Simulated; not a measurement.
# Neighbours in Ba₃N, shell by shell

Ba₃N, hexagonal, space group P6₃/mcm (No. 193), with a = 7.711 Å and c = 7.037 Å. Cell and atoms were relaxed with PBE.

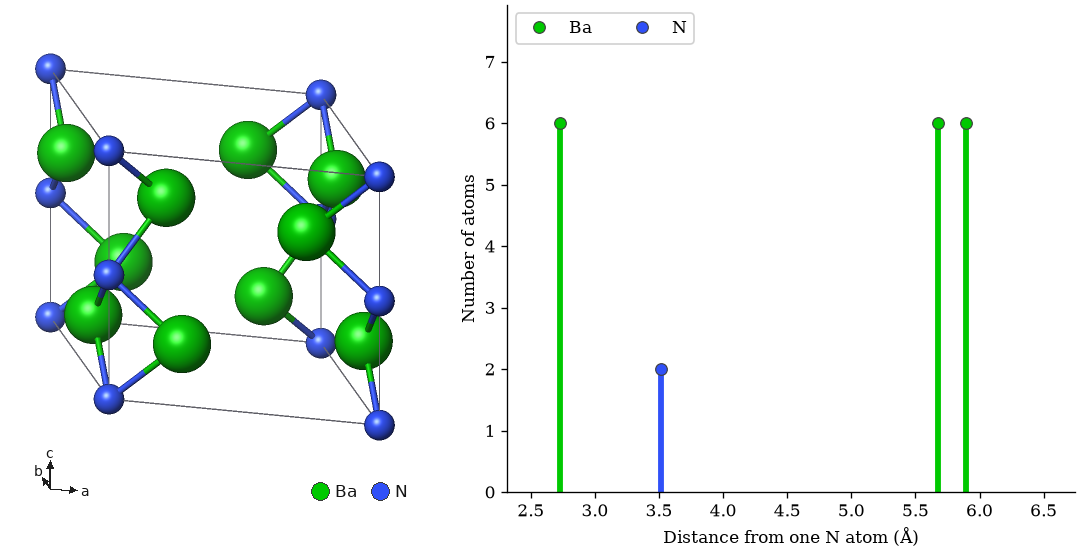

Counting outward from one N, the atoms come in shells: 6 Ba at 2.73 Å, 2 N at 3.52 Å, 6 Ba at 5.67 Å and 6 Ba at 5.90 Å. These are the distances at which a pair distribution function of the crystal peaks. The nearest other N atoms lie 3.52 Å away, 1.29 times as far as the first shell.

```
distance (Å)  element  atoms
       2.726       Ba      6
       3.519        N      2
       5.674       Ba      6
       5.898       Ba      6
```

The run says nothing on whether this crystal structure is the stable one.

The run (cell relaxation, PBE, Ba3N, 8 atoms, k-mesh 6×6×6, cutoff 420 eV) took 3.1 min on 1 thread of Arm Neoverse V1, shared host.
